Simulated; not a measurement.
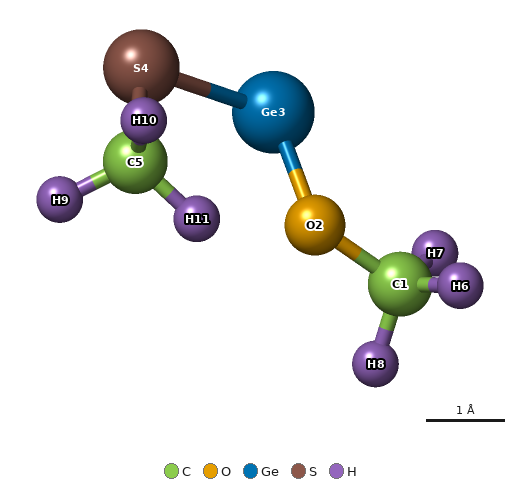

Fig. 1: The structure (ball-and-stick view, seen at a tilt; atoms are numbered from 1 in the order of the input). Sticks mark near contacts. Bond lengths as drawn: C–H 1.09 to 1.10 Å, C–O 1.41 Å, C–S 1.81 Å, Ge–O 1.79 Å and Ge–S 2.23 Å.

Single-point calculation, with input and output: C2H6GeOS (charge −1)

- system: C2H6GeOS, charge −1, multiplicity 6
- method: UKS rPW86-PBE-d3bj/cc-pVTZ-DK

Some settings of this run were made unusual or wrong on purpose. The geometry comes from this level: PBE0-D4/def2-TZVP. Figures and captions count atoms from 1; the log counts them from 0 in places.

**Input**
```yaml
crystal:
  periodic: [false, false, false]
  atoms:
    - {symbol: C, position_ang: [-1.877933, 0.941225, -0.549038]}
    - {symbol: O, position_ang: [-0.623904, 0.494318, -0.089791]}
    - {symbol: Ge, position_ang: [0.381545, 1.528727, 0.978397]}
    - {symbol: S, position_ang: [2.105144, 0.139630, 1.218355]}
    - {symbol: C, position_ang: [1.735600, -1.356756, 0.264885]}
    - {symbol: H, position_ang: [-1.880988, 0.967659, -1.642832]}
    - {symbol: H, position_ang: [-2.131948, 1.944479, -0.182050]}
    - {symbol: H, position_ang: [-2.658498, 0.249635, -0.218127]}
    - {symbol: H, position_ang: [1.727342, -2.207877, 0.944985]}
    - {symbol: H, position_ang: [2.520181, -1.495828, -0.478150]}
    - {symbol: H, position_ang: [0.768960, -1.262211, -0.225934]}
basis:
  gaussian: {orbitals: cc-pVTZ-DK}
total_charge: -1
magnetization: {spin_polarized: true, initial_magnetization: 5}
hamiltonian: {xc: {name: rPW86-PBE}, dispersion: d3bj}
output: {forces: true}
```

Launch command:
```bash
dft run in.yaml --threads 4 --pin off --events-out ev --progress --plain --max-ram 10444MiB
```

**Log**
```
Functional definition: rPW86-PBE
  name "rPW86-PBE"
  cite "Murray, Lee & Langreth, J. Chem. Theory Comput. 5, 2754 (2009) doi:10.1021/ct900365q"
  cite "Perdew, Burke & Ernzerhof, Phys. Rev. Lett. 77, 3865 (1996) doi:10.1103/PhysRevLett.77.3865"
  parent pbe
  exchange = rpw86_x
  correlation = pbe_c
1500 factors; their error is unknown
mean field evaluation 1: about -72224.9651 eV, gradient 4.8e1 eV
mean field evaluation 2: about -72164.8492 eV, gradient 1.0e2 eV
mean field evaluation 4: about -72225.9469 eV, gradient 4.0e1 eV
mean field evaluation 8: about -72235.8077 eV, gradient 1.5e0 eV
mean field evaluation 16: about -72235.7704 eV, gradient 3.6e-2 eV
mean field evaluation 32: about -72233.9501 eV, gradient 5.2e0 eV
mean field evaluation 64: about -72233.0816 eV, gradient 3.9e0 eV
mean field evaluation 96: about -72235.7147 eV, gradient 2.1e0 eV
mean field -72235.77043214 eV, -2654.6156002173 hartree, gradient 8.4e-6 eV, S^2 8.754263; 6 other end points of the search recorded, 0 dependent functions left out
the calculation of the forces begins
reference -72235.77056050 eV, -2654.6156049345 hartree; 40, 35 occupied and 211, 216 virtual orbitals, 1500 factors
Total energy: -72236.03092400 eV, -2654.6251731166 hartree
Relativity: scalar
Atom 0 at    -1.877933     0.941225    -0.549038 Å, force    -0.642831    -0.100313    -0.400330 eV/Å
Atom 1 at    -0.623904     0.494318    -0.089791 Å, force    -1.441867    -1.037701    -1.307776 eV/Å
Atom 2 at     0.381545     1.528727     0.978397 Å, force    -1.136518     3.770975     1.278659 eV/Å
Atom 3 at     2.105144     0.139630     1.218355 Å, force     4.056154    -0.517078     1.950842 eV/Å
Atom 4 at     1.735600    -1.356756     0.264885 Å, force    -0.826381    -1.465122    -1.203873 eV/Å
Atom 5 at    -1.880988     0.967659    -1.642832 Å, force    -0.080664    -0.011810    -0.439755 eV/Å
Atom 6 at    -2.131948     1.944479    -0.182050 Å, force     0.078197     0.187394     0.137188 eV/Å
Atom 7 at    -2.658498     0.249635    -0.218127 Å, force    -0.355574    -0.265382     0.062539 eV/Å
Atom 8 at     1.727342    -2.207877     0.944985 Å, force     0.159639    -0.400607     0.306275 eV/Å
Atom 9 at     2.520181    -1.495828    -0.478150 Å, force     0.456159    -0.135457    -0.224523 eV/Å
Atom 10 at     0.768960    -1.262211    -0.225934 Å, force    -0.266314    -0.024899    -0.159246 eV/Å
Dipole moment:     0.042184    -0.266943    -0.112118 e Å
```

**What the run reported**

- outcome: converged
- total energy: −72236.0309 eV
- mean-field energy: −72235.7706 eV
- dispersion energy: −0.2604 eV
- ⟨S²⟩: 8.754
- SCF solution under orbital rotations: stable
- largest force (length of the vector): 4.531 eV/Å
- hardware: 4 threads of INTEL XEON PLATINUM @ 2.10GHz, 23 GiB of memory available, shared host
- wall time: 18 s (CPU time 63 s)
- peak memory: 0.78 GiB

This input holds a deliberate fault: spin. The run converged all the same; its numbers are those of the faulty input and shouldn't be used.

Hardware used: 4 threads of Intel Xeon Platinum 8581C. The machine was shared, and the program was a development build.
